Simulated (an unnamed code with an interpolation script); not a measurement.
# Density of states of CaMoO₄: LDA and G₀W₀

Powellite (CaMoO₄) (space group I4₁/a, No. 88), with a = 5.224 Å and c = 11.428 Å. LDA levels and G₀W₀ quasiparticle levels, both computed with an electronic-structure code and interpolated to a dense mesh through Wannier functions; each level is drawn as a Gaussian (σ = 0.21 eV), and only the bands next to the gap are shown, the empty ones as far up as the interpolation can be trusted.

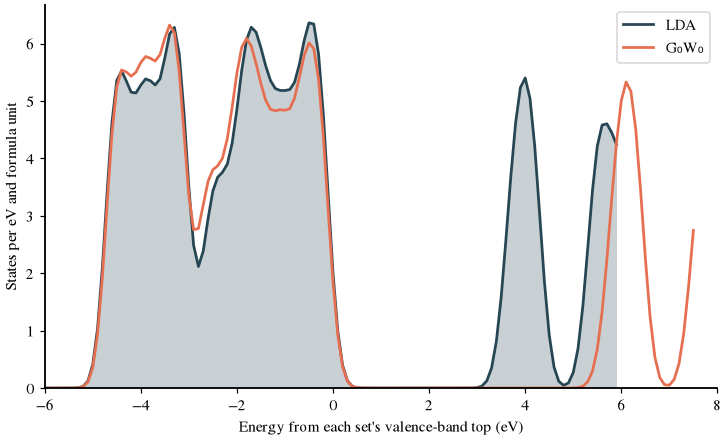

The quasiparticle correction widens the gap from 3.42 to 5.51 eV. The filled bands in the plot are 4.77 eV wide in LDA and 4.76 eV in G₀W₀. Basis and mesh are finite, so the G₀W₀ gap isn't fully converged. It also depends on the LDA levels that it starts from.

Measured cost of this study's runs, whether or not they are used above (LDA, CaMoO4, 12 atoms, k-mesh 4×4×4, cutoff 420 eV), all on 1 × NVIDIA H100 80GB HBM3 (shared by up to 6 runs) with 2 threads of AMD EPYC 7R13 (Zen 3), shared host:

| run | empty bands | screening cutoff | frequencies | wall time |
| --- | --- | --- | --- | --- |
| SCF and Wannier overlaps | – | – | – | 6.3 min |
| G0W0 | 650 | 150 eV | contour deformation | 5.4 min |
